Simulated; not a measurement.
Run report: RbBr, field-gradient calculation

RbBr (I4/mmm, 2 atoms in the cell), computed with DFT, PBE, PAW with the program's default frozen-core files, scalar-relativistic, no spin polarisation.

The structure derives from an entry of the Crystallography Open Database. It belongs to a series of runs on one base structure; here: x and y stretched by -3 %, z held, PAW files. Figures and captions count atoms from 1; the log counts them from 0 in places.

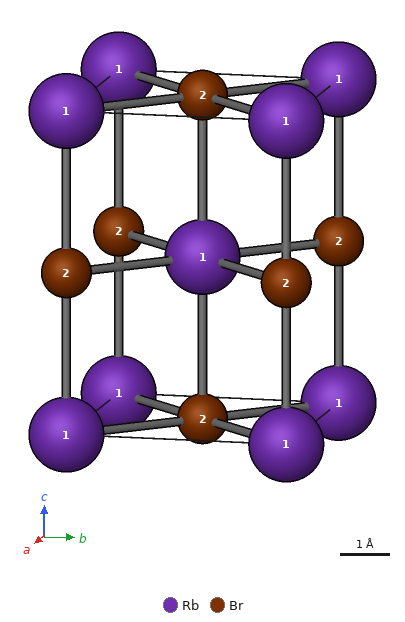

Figure 1. The structure (ball-and-stick view of the cell 2 times as large as that of the calculation, set on its symmetry axes, seen slightly off an axis; atoms are numbered from 1 in the order of the input).

**Input**
```yaml
crystal:
  lattice:
    - [0.0, 3.324675, 3.4275]
    - [3.324675, 0.0, 3.4275]
    - [3.324675, 3.324675, 0.0]
  atoms:
    - { symbol: Rb, position: [0.0, 0.0, 0.0] }
    - { symbol: Br, position: [0.5, 0.5, 0.5] }
kpoints:
  mp_grid: { grid: [7, 7, 7] }
scf:
  occupations: { method: fermi_dirac, width: 0.03 }
hamiltonian:
  xc: pbe
  pseudopotentials: { kind: paw }
output:
  forces: true
  stress: true
  eigenvalues: true
  efg: { contact_densities: true }
```

Run on 1 thread of an Arm (aarch64) CPU, shared host.

Command:
```bash
dft run input.yaml --threads 1 --pin off --max-ram 2048MiB --backend cpu --events-out ev --progress --plain --runs-dir out
```

**Output**
```
Rb: output.efg is read without spin–orbit coupling, which moves field gradients at and beside such atoms by some per cent and up to a factor of two; PAW files take it under magnetization.noncollinear and magnetization.spin_orbit
Engine: dft, aarch64-unknown-linux-gnu
Pseudopotentials: kind: paw
Pseudopotential: Rb, paw, valence charge 9, recommended cutoff 420 eV (normal), Rb.paw
Pseudopotential: Br, paw, valence charge 7, recommended cutoff 420 eV (normal), Br.paw
Functional definition: PBE
  parameter kappa = 0.804
  parameter beta = 0.06672455060314922
  exchange = pbe_x(kappa = kappa, mu = beta*pi^2/3)
  correlation = pbe_c(beta = beta)
Crystal: 2 atoms, lattice volume = 75.771 Å³
Basis set: ecut = 420 eV, 1459 PW (Γ), exchange–correlation on 64×64×64 points (8 copies of the dense FFT grid, shifted against one another)
Bands: 12, of which v1, the nominal top of the filled ones, is band 8 counted from 1 (7 counted from 0)
Symmetry: 16 space group operations
Space group: I4/mmm (ITA 139), of the structure as read, at distance tolerance 4.2e-5 Å
k-points: 40 of 343
Non-local potential: Rb, projectors of the file, l = 0: 3, l = 1: 2, l = 2: 2
Non-local potential: Br, projectors of the file, l = 0: 2, l = 1: 2, l = 2: 2
PAW form: soft (Blöchl's): semilocal exchange-correlation on the pseudo side does not see the compensation charge
PAW one-centre angular grid: Rb, 110 points (default); XC on 64 Gauss nodes
PAW one-centre angular grid: Br, 110 points (default); XC on 64 Gauss nodes
Initial density: superposition of atomic densities (neutral atoms: chi_scale 0, normalization atom), corrected by the library's trained network
Initial wavefunctions: pseudopotential atomic-orbital guess
Functional: x = pbe(κ = 0.804, μ = 0.2195149727645171), c = pbe(β = 0.06672455060314922)
SCF iter   1: F=—  HF=-6054.001027 eV  |F-HF|=—  |Δ(HF+E_count)|=         —  Δρ=1.94e-4  dr2=2.63e-5  ethr=1.77e-3  ⟨swp⟩=8.0  Hψ=3465  notcnv=0
preconditioner: auto → none  [insulator: Δε(μ)=4.498 eV  Ē_g=13.466 eV  σ=0.030 eV  W_gap=1.00  n_scr=14 (ndim 8)  ℏωp=16.0 eV  f_vac=0.065  D(μ)=0.00/eV (n_scr^D=0)  ε∞_Penn≈2.4]
SCF iter   2: F=—  HF=-6054.001324 eV  |F-HF|=—  |Δ(HF+E_count)|=   2.97e-4  Δρ=9.78e-5  dr2=7.30e-6  ethr=1.64e-7  ⟨swp⟩=3.5  Hψ=1485  notcnv=0
SCF iter   3: F=—  HF=-6054.001346 eV  |F-HF|=—  |Δ(HF+E_count)|=   2.16e-5  Δρ=6.56e-5  dr2=4.70e-6  ethr=4.56e-8  ⟨swp⟩=2.0  Hψ=760  notcnv=0
SCF iter   4: F=—  HF=-6054.001344 eV  |F-HF|=—  |Δ(HF+E_count)|=   1.71e-6  Δρ=2.29e-5  dr2=4.22e-7  ethr=2.94e-8  ⟨swp⟩=2.0  Hψ=590  notcnv=0
iter 5 did not close the SCF: its close was put off for the readings that it lacked (scf_convergence_deferred on its scf_iter line)
SCF iter   5: F=-6054.001344 eV  HF=-6054.001344 eV  |F-HF|=4.35e-8  |Δ(HF+E_count)|=   3.75e-8  Δρ=8.53e-6  dr2=6.28e-8  ethr=2.63e-9  ⟨swp⟩=2.0  Hψ=600  notcnv=0
SCF iter   6: F=-6054.001344 eV  HF=-6054.001344 eV  |F-HF|=3.45e-9  |Δ(HF+E_count)|=   1.42e-8  Δρ=2.65e-6  dr2=5.19e-9  ethr=3.92e-10  ⟨swp⟩=3.1  Hψ=1877  notcnv=0
SCF 1 converged in 6 iterations: F = -6054.001344 eV  dr2 = 5.19e-9
  greatest PAW one-centre occupation: 0.973 electrons in one spin orbital (limit 2), on the Rb atom at site 0 (counted from 0), in its partial waves of l = 0
```

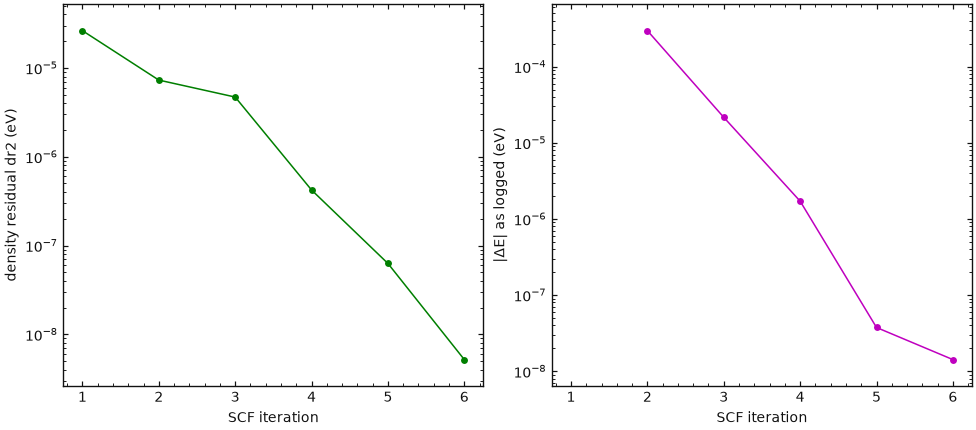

Figure 2. Convergence of the self-consistent field: density residual dr2 and size of the energy change against the SCF iteration. The residual falls at every step.

```
SCF converged after 6 iterations
Free energy (F): -6054.001344 eV
Harris-Foulkes:  -6054.001344 eV  (|F-HF|=3.45e-9)
Internal energy: -6054.001344 eV  (E = F + TS)
E sigma→0 (E₀):  -6054.001344 eV
Fermi energy:    3.940982 eV
--- Per-component energies (eV) ---
  E_band       = -99.817542
  E_kinetic    = 328.274117
  E_local      = -776.967845  (includes V_loc(G=0)·N_el)
  E_nonlocal   = 243.618104
  E_hartree    = 198.177045
  E_xc         = -396.722724
  E_vxc        = -242.569389  (∫ρ·V_xc dr)
  E_paw        = -4864.594276  (= ΣΔE_a)
  E_vpaw       = -48.525766  (= ΣTr[D̂ρ^β])
  E_aug_tail   = -0.000001  (compensation charges beyond the density's cutoff)
  E_ewald      = -785.785764
  E_smearing   = -0.000000  (= −TS)
  E_closure    = -0.000000  (closes the sum)
  Σ components = -6054.001344   (vs F -6054.001344, Δ=0.00e0)
--- Forces (eV/Å), atoms counted from 1 ---
  atom   1  Rb    -0.00000000     0.00000000     0.00000000
  atom   2  Br     0.00000000     0.00000000    -0.00000000
  max |Σ_I F_I| component: 2.37e-30 eV/Å
--- Stress (GPa, compression-positive) ---
        2.644467       0.000000       0.000000
        0.000000       2.644467      -0.000000
        0.000000       0.000000       1.336940
  P = ⅓ Tr σ = 2.2086 GPa (22.086 kbar)
--- PAW observables at the nuclei: V_zz in 10²¹ V/m², potentials from the cell's mean, atoms counted from 1 ---
  atom   1  Rb V_zz =    +1.275801   η = 0.0000   by run symmetry: allowed
            electrostatic potential = -5303.923948 V   contact ρ = 361971.206779 e/Å³
  atom   2  Br V_zz =    +0.881904   η = 0.0000   by run symmetry: allowed
            electrostatic potential = -4905.781248 V   contact ρ = 293235.477902 e/Å³
--- Band table (eV; the first three rows and the last of 40) ---
  k-point 0: bands = ["-22.6462", "-10.5986", "-6.7300", "-6.7300", "-6.7211", "1.6170", "1.6625", "1.6625", "6.1674", "8.8119", "9.0049", "9.0049"]
  k-point 1: bands = ["-22.6437", "-10.6105", "-6.7298", "-6.7267", "-6.7136", "1.3853", "1.5515", "1.5743", "6.6827", "8.8194", "9.1511", "9.2559"]
  k-point 2: bands = ["-22.6381", "-10.6370", "-6.7342", "-6.7294", "-6.6819", "0.9088", "1.3794", "1.3884", "7.7768", "8.9158", "9.8835", "9.9732"]
  k-point 39: bands = ["-22.6305", "-10.5557", "-6.9341", "-6.8009", "-6.7898", "1.1356", "1.3531", "1.4576", "7.5022", "9.3959", "10.5900", "11.0808"]
```

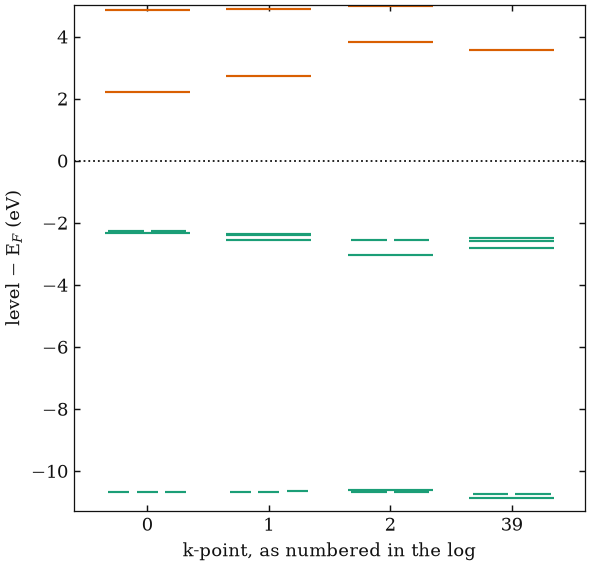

Figure 3. Kohn–Sham levels near the Fermi level (dotted) at the few k-points that the log prints; levels within 0.02 eV of each other stand side by side. Among these points the highest filled and lowest empty levels are 4.50 eV apart, which is the gap on the mesh.

**Results in brief**

```csv
quantity,value
outcome,converged
space group (tolerance 0.01 Å),I4/mmm (139)
electrons treated,16
free energy,−6054.0013 eV
Fermi energy,3.941 eV
gap on the k-point mesh,4.50 eV
pressure,2.21 GPa
field gradient V_zz (10²¹ V/m²),"Rb 1.28, Br 0.88"
largest force (length of the vector),under 0.001 eV/Å
wall time,3.6 s
peak memory,0.35 GiB
```

The program warns: the field gradients leave out spin–orbit coupling.
